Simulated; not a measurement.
# A hop: V_Ga in AlGaN₂

A Ga vacancy in AlGaN₂ (P3m1), in a supercell of 72 atoms with charge −3. A path for a Ga atom between two relaxed sites was found by the nudged elastic band method with three images, the highest of which climbs to the saddle (PBEsol). Points are images; the line only guides the eye.

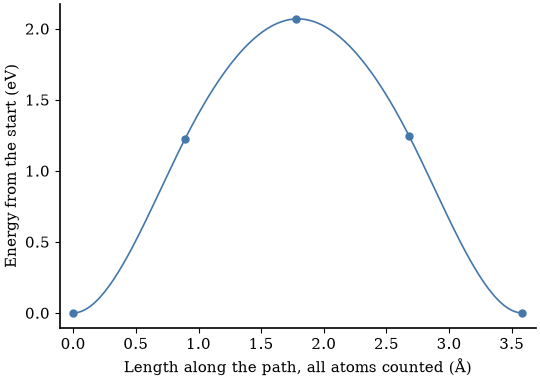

The barrier is 2.07 eV, the same both ways to within 0.01 eV. At the highest image the moving Ga atom is 1.80 Å from its nearest neighbour, an N atom, against 1.84 Å at the start. With an assumed attempt frequency of 10¹³ per second, that means practically no hops at 300 K. No image-charge correction is applied; it largely cancels along a path at fixed charge. The host's structure is taken as given; whether AlGaN₂ has it at room conditions isn't tested.

Unless a measurement is named, the values are calculated.

The run (nudged elastic band, PBEsol, Al18Ga17N36, 71 atoms, charge -3, k-mesh 1×1×1, cutoff 420 eV) took 7.9 s on 1 × NVIDIA GB200 (shared by up to 2 runs) with 32 threads of Arm Neoverse V2, shared host.
